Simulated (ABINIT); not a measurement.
A series of runs on MgO (P6_3mc).

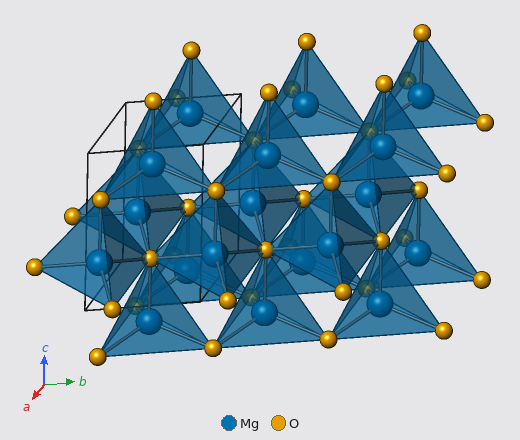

The structure (magnesium blue, oxygen orange). 2×3×1 cells are drawn. Some periodic images of atoms are drawn too.

The structure is hexagonal, space group P6_3mc (No. 186). The conventional cell has a = 3.308 Å, b = 3.308 Å, c = 4.983 Å, α = 90.00°, β = 90.00°, γ = 120.00°. Mg has 4 O at 1.97 to 1.99 Å nearest. O has 4 Mg at 1.97 to 1.99 Å nearest. Farther neighbours and most contacts between anions are not listed.

```xyz
4
Lattice="3.3078 0.0000 0.0000 -1.6539 2.8646 0.0000 0.0000 0.0000 4.9829" Properties=species:S:1:pos:R:3 pbc="T T T"
Mg    0.0000    1.9098    0.0108
Mg    1.6539    0.9549    2.5022
O     0.0000    1.9098    2.0053
O     1.6539    0.9549    4.4968
```

The cell and positions are those that the Materials Project relaxed with its own functionals (PBE, PBE+U or r2SCAN), kept fixed. This is not the form that MgO usually takes at ambient conditions.

One G0W0 run on PBEsol (3×3×4 mesh, 178 bands, screening to 179.6 eV, Godby-Needs plasmon pole) corrected all points of the mesh. The rows give the lowest empty level at some of them and its correction, each set counted from its own valence top. Program: ABINIT 10.8.3.

```tsv
k point	PBEsol level (eV)	correction (eV)
Γ	3.365	2.024
(0.333, 0.000, 0.250)	6.513	2.348
(0.333, 0.333, 0.000)	8.138	2.505
(0.333, 0.333, 0.500)	8.329	2.407
```

Question: Fit the values against the PBEsol level by a straight line and predict the withheld point, (0.000, 0.000, 0.500) (PBEsol level = 5.885). How good is the prediction?

Least squares: the means are x = 6.586 and y = 2.321 eV; Σ(x − x̄)(y − ȳ) = 1.389 and Σ(x − x̄)² = 15.83, so the slope is 0.08776.

correction: 1.743 +0.0878 x eV, with an r.m.s. residual of 0.045 eV. It predicts 2.259 eV; the run gave 2.326 eV, a miss of +0.067 eV, 14 % of the range of the series. The form holds roughly.

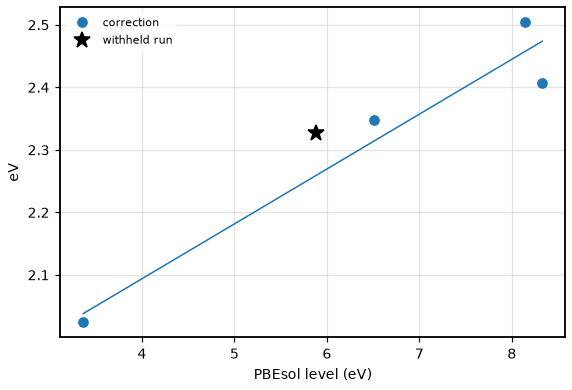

The fit and the withheld run.

A rigid shift has slope zero. Here the lowest empty band is stretched by 8.8 %, and over these points the correction spans 0.48 eV.

Limits: not at the basis limit; coarse k mesh.

Wall times in the study that this comes from, which may hold more runs than are used here (ABINIT, PBEsol, MgO, 4 atoms, cutoff 38 Ha), all on 4 MPI ranks of Arm Neoverse V2, shared host:

| run | k-mesh | bands | screening cutoff | frequencies | wall time |
| --- | --- | --- | --- | --- | --- |
| SCF | 6×6×4 | – | – | – | 17 s |
| states at fixed density | 3×3×4 | 186 | – | – | 1.7 min |
| screening | 3×3×4 | 178 | 6.6 Ha | plasmon pole | 53 s |
| G0W0 self-energy | 3×3×4 | 178 | 6.6 Ha | plasmon pole | 5.8 min |

Each time is that of one step. Some steps read the files of earlier runs, which need not all be listed here.

[Paths, hosts, dates, memory and timing lines, banners, echoed tables and standing remarks are left out of the program output.]

[Logs are printed without paths, hosts, clocks, repeated set-up lines and the standing remarks that a program may print on its own settings, such as how far it seeks lower states.]

[Runs of the session that timed out or met a known fault of the program may be left out.]

[Hosts, paths, dates, database ids (printed as entryN), source tags and the programs' standing remarks are cut or masked in the printed files.]

[G0W0 gaps are taken among the corrected bands and points alone; a level outside them can change the order at an edge.]

[Where the unnamed code stands beside ABINIT at settings called matched, ABINIT's density can come from a denser mesh and the files from another edition; pairs whose starting gaps differed by over 0.03 eV were left out, so agreement reads better than it is.]
